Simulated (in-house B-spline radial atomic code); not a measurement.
**Ba³¹⁺: ionisation energy by several methods**

Wanted: one ionisation energy, Ba³¹⁺ to configuration [Ar] 3d6, up the ladder of functionals.

Program: in-house B-spline radial atomic code version 1. Level of theory: Dirac-Coulomb, several functionals; spherical all-electron atom at the radial basis limit. These are calculated values, not measurements, unless marked.

## 1. The atom as given

```
element       : barium (Z = 56)
charge        : +31
electrons     : 25
configuration : [Ar] 3d7
nucleus       : Fermi, rms radius 4.838 fm
```

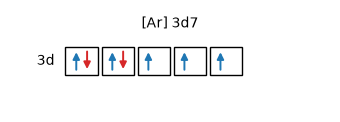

Outer shells as boxes.

The boxes only draw the filling; these runs are spin-restricted and spherical.

## 2. PBE

Settings of the run:

```ini
Z = 56
electrons = 25.0
configuration = [Ar] 3d7
hamiltonian = dirac
method = pbe,pbe
spin_polarised = False
nucleus = fermi
rms_radius = 4.8378
mass_number = 138
atomic_mass = 137.905247059
speed_of_light = 137.035999084
```

The program writes no log. Results of the run, from its result record (rounded, main fields):

```text
{
  "status": "converged",
  "scf [iteration, energy, orbital gradient]": [
    [1, -7491.57921394, 3.71],
    [2, -7540.04995747, 0.874],
    [3, -7542.40732269, 0.333],
    [4, -7542.77003023, 0.13],
    [5, -7542.82981957, 0.0296],
    [6, -7542.83336722, 0.000231],
    [7, -7542.83336736, 1.39e-06],
    [8, -7542.83336736, 2.89e-08]
  ],
  "energy [hartree]": {"total": -7542.83336736, "kinetic": 8084.12496153, "nuclear": -17108.3819567, "coulomb": 1635.5246375, "xc": -154.101009701},
  "breit [hartree]": {"gaunt": 6.957392, "retardation": -0.704716, "frequency_dependence": -0.07599121},
  "qed [hartree]": {"self_energy": 4.98735, "uehling": -0.7138927, "wichmann_kroll": 0.01798937},
  "recoil [hartree]": 0.02075552,
  "total_with_corrections [hartree]": -7532.34448078,
  "orbitals [hartree, bohr; first row names the columns]": [
    ["name", "occ", "eps", "<r>", "<r^2>", "<1/r>", "r_max", "density_at_nucleus", "small_component", "breit_shift", "self_energy", "hyperfine_A/g_I (MHz)"],
    ["1s1/2", 2.0, -1415.7744, 0.025577, 0.00088826, 60.702, 0.016422, 132620.0, 0.042799, 3.5759, 2.0839, 56717000.0],
    ["2s1/2", 2.0, -262.65774, 0.10885, 0.014024, 14.311, 0.092851, 16419.0, 0.0093087, 0.42316, 0.27224, 6772100.0],
    ["2p1/2", 2.0, -250.45668, 0.091528, 0.010306, 14.282, 0.070927, 515.24, 0.0093264, 0.66008, 0.0044479, 2129900.0],
    ["2p3/2", 4.0, -236.31545, 0.097445, 0.011551, 13.038, 0.075963, "-", 0.0088111, 0.47524, 0.026302, 310400.0],
    ["3s1/2", 2.0, -87.298923, 0.2806, 0.089844, 5.3581, 0.26054, 3636.1, 0.0030569, 0.090372, 0.062394, 1491800.0],
    ["3p1/2", 2.0, -82.334823, 0.26894, 0.083771, 5.282, 0.24639, 126.59, 0.0030025, 0.13665, 0.0024923, 459820.0],
    ["3p3/2", 4.0, -79.318071, 0.27929, 0.090124, 4.9722, 0.2566, "-", 0.0028696, 0.097419, 0.00686, 67355.0],
    ["3d3/2", 2.8, -71.01392, 0.24713, 0.071317, 4.8476, 0.20418, "-", 0.002748, 0.074649, -0.0005497, 33653.0],
    ["3d5/2", 4.2, -70.340134, 0.25034, 0.07304, 4.7684, 0.20703, "-", 0.0027092, 0.05557, 0.0012469, 13770.0]
  ],
  "sum_r [bohr^k]": {"-1": 305.5123, "1": 4.801324, "2": 1.310821},
  "density_at_nucleus [bohr^-3]": 306633.3,
  "radius_at_0.001 [bohr]": 0.8715,
  "radius_enclosing [bohr]": {"0.5": 0.1771, "0.9": 0.3589, "0.99": 0.5147},
  "slater [hartree]": {
    "F0(3p1/2,3p1/2)": 3.3456,
    "F0(3p1/2,3p3/2)": 3.2801,
    "G2(3p1/2,3p3/2)": 1.6314,
    "F0(3p1/2,3d3/2)": 3.4613,
    "G1(3p1/2,3d3/2)": 1.8637,
    "F0(3p1/2,3d5/2)": 3.4418,
    "G3(3p1/2,3d5/2)": 1.2209,
    "F0(3p3/2,3p3/2)": 3.2195,
    "F2(3p3/2,3p3/2)": 1.6188,
    "F0(3p3/2,3d3/2)": 3.3857,
    "F2(3p3/2,3d3/2)": 1.6194,
    "G1(3p3/2,3d3/2)": 1.7435,
    "G3(3p3/2,3d3/2)": 1.1546,
    "F0(3p3/2,3d5/2)": 3.3676,
    "F2(3p3/2,3d5/2)": 1.6215,
    "G1(3p3/2,3d5/2)": 1.7593,
    "G3(3p3/2,3d5/2)": 1.1651,
    "F0(3d3/2,3d3/2)": 3.6635,
    "F2(3d3/2,3d3/2)": 1.8647,
    "F0(3d3/2,3d5/2)": 3.6396,
    "F2(3d3/2,3d5/2)": 1.8563,
    "G2(3d3/2,3d5/2)": 1.839,
    "G4(3d3/2,3d5/2)": 1.1842,
    "F0(3d5/2,3d5/2)": 3.6163,
    "F2(3d5/2,3d5/2)": 1.8486,
    "F4(3d5/2,3d5/2)": 1.1906
  },
  "ionisation_energy [hartree]": 72.2667084,
  "ionisation_energy_with_corrections [hartree]": 72.2332118
}
```

It took 0.95 s on 1 thread, shared host.

The run also solves the next ion with the same method; the record keeps the difference, ionisation_energy. radius_at_0.001 is where the density falls to 0.001 electrons per bohr³.

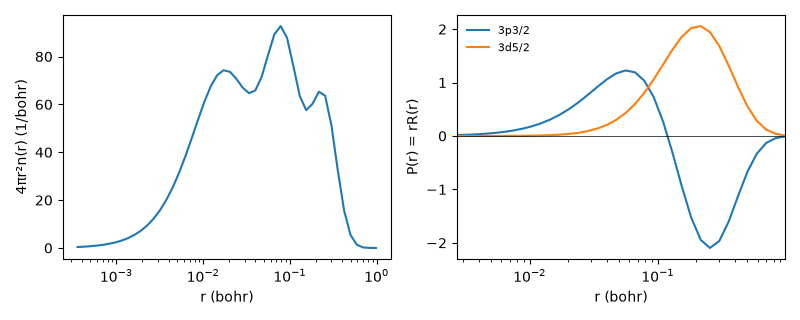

Radial density (left) and the radial functions of 3p3/2, 3d5/2 (right).

Clear maxima of the radial density (full grid of the record): 0.017, 0.078, 0.22 bohr.

## 3. LDA (VWN5)

Settings: those of step 2 with these lines changed.

```diff
@@ -4,3 +4,3 @@
 hamiltonian = dirac
-method = pbe,pbe
+method = lda,vwn
 spin_polarised = False
```

Main fields:

```text
{
  "status": "converged",
  "scf [iteration, energy, orbital gradient]": [
    [1, -7485.13147395, 3.69],
    [2, -7533.43405188, 0.934],
    [3, -7535.87672045, 0.357],
    [4, -7536.24973424, 0.137],
    [5, -7536.31057865, 0.0322],
    [6, -7536.31428549, 0.000264],
    [7, -7536.31428566, 7.37e-07],
    [8, -7536.31428566, 3.11e-08]
  ],
  "energy [hartree]": {"total": -7536.31428566, "kinetic": 8075.15202926, "nuclear": -17099.011469, "coulomb": 1635.0623288, "xc": -147.517174716},
  "breit [hartree]": {"gaunt": 6.948248, "retardation": -0.7043901, "frequency_dependence": -0.07585389},
  "qed [hartree]": {"self_energy": 4.97519, "uehling": -0.712015, "wichmann_kroll": 0.01794652},
  "recoil [hartree]": 0.02072908,
  "total_with_corrections [hartree]": -7525.84443066,
  "orbitals [hartree, bohr; first row names the columns]": [
    ["name", "occ", "eps", "<r>"],
    ["1s1/2", 2.0, -1414.3209, 0.025598],
    ["2s1/2", 2.0, -262.45963, 0.10894],
    ["2p1/2", 2.0, -250.36995, 0.091568],
    ["2p3/2", 4.0, -236.24792, 0.097485],
    ["3s1/2", 2.0, -87.211464, 0.28086],
    ["3p1/2", 2.0, -82.293004, 0.26903],
    ["3p3/2", 4.0, -79.27562, 0.27942],
    ["3d3/2", 2.8, -71.012317, 0.24708],
    ["3d5/2", 4.2, -70.337973, 0.25029]
  ],
  "sum_r [bohr^k]": {"-1": 305.345, "1": 4.802647, "2": 1.311606},
  "ionisation_energy [hartree]": 72.2654305,
  "ionisation_energy_with_corrections [hartree]": 72.2319405
}
```

It took 0.92 s on 1 thread, shared host.

## 4. BLYP

Settings: those of step 3 with these lines changed.

```diff
@@ -4,3 +4,3 @@
 hamiltonian = dirac
-method = lda,vwn
+method = b88,lyp
 spin_polarised = False
```

Main fields:

```text
{
  "status": "converged",
  "scf [iteration, energy, orbital gradient]": [
    [1, -7492.30004742, 3.71],
    [2, -7540.81354446, 0.885],
    [3, -7543.2045862, 0.34],
    [4, -7543.57144775, 0.133],
    [5, -7543.63163478, 0.0304],
    [6, -7543.63525176, 0.000236],
    [7, -7543.63525189, 1.69e-06],
    [8, -7543.63525189, 2.98e-08]
  ],
  "energy [hartree]": {"total": -7543.63525189, "kinetic": 8085.07910153, "nuclear": -17109.4286111, "coulomb": 1635.62426148, "xc": -154.910003767},
  "breit [hartree]": {"gaunt": 6.958922, "retardation": -0.7049683, "frequency_dependence": -0.07602324},
  "qed [hartree]": {"self_energy": 4.987751, "uehling": -0.7139513, "wichmann_kroll": 0.01799069},
  "recoil [hartree]": 0.02075578,
  "total_with_corrections [hartree]": -7533.14477559,
  "orbitals [hartree, bohr; first row names the columns]": [
    ["name", "occ", "eps", "<r>"],
    ["1s1/2", 2.0, -1415.9556, 0.025577],
    ["2s1/2", 2.0, -262.6819, 0.10885],
    ["2p1/2", 2.0, -250.49647, 0.09152],
    ["2p3/2", 4.0, -236.34946, 0.097438],
    ["3s1/2", 2.0, -87.281795, 0.28063],
    ["3p1/2", 2.0, -82.325541, 0.26893],
    ["3p3/2", 4.0, -79.306815, 0.27931],
    ["3d3/2", 2.8, -71.009541, 0.24711],
    ["3d5/2", 4.2, -70.335253, 0.25032]
  ],
  "sum_r [bohr^k]": {"-1": 305.531, "1": 4.801247, "2": 1.310906},
  "ionisation_energy [hartree]": 72.2628176,
  "ionisation_energy_with_corrections [hartree]": 72.2293051
}
```

Wall time 0.96 s (1 thread, shared host).

## 5. All methods side by side

| method | rung | total energy (hartree) | ΔSCF (eV) | with Breit, QED, recoil (eV) | −ε highest (eV) | corrected ΔSCF less tabulated (eV) |
| --- | --- | --- | --- | --- | --- | --- |
| LDA (VWN5) | LDA | -7536.3143 | 1966.44 | 1965.53 | 1913.99 (3d5/2) | +7.53 |
| PBE | GGA | -7542.8334 | 1966.48 | 1965.57 | 1914.05 (3d5/2) | +7.57 |
| BLYP | GGA | -7543.6353 | 1966.37 | 1965.46 | 1913.92 (3d5/2) | +7.46 |

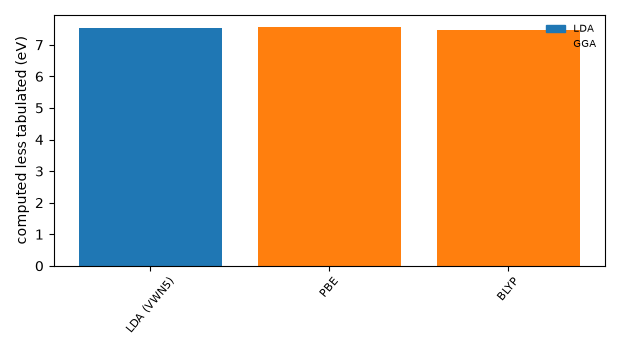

Error of each method against the tabulated value; one colour a rung.

Against the tabulated ionisation energy, 1958 ± 4 eV (tabulated theoretical; NIST Atomic Spectra Database), the best here is BLYP (+7.46 eV) and the worst PBE (+7.57 eV, or 0.39 %). All methods miss on the same side by much the same amount, which points to something that they share. Open shells are averaged (over orientations, and over spins where the run is restricted), while tables refer to the lowest levels.

Members of this set that are not shown: 1 used exact exchange with fractional occupations of an open shell, which is unsound here.

What each method cost (CPU seconds, one thread, shared host; runs marked * also made radial tables):

| method | CPU time | miss (eV) |
| --- | --- | --- |
| LDA (VWN5)* | 0.92 s | +7.53 |
| PBE* | 0.95 s | +7.57 |
| BLYP* | 0.96 s | +7.46 |
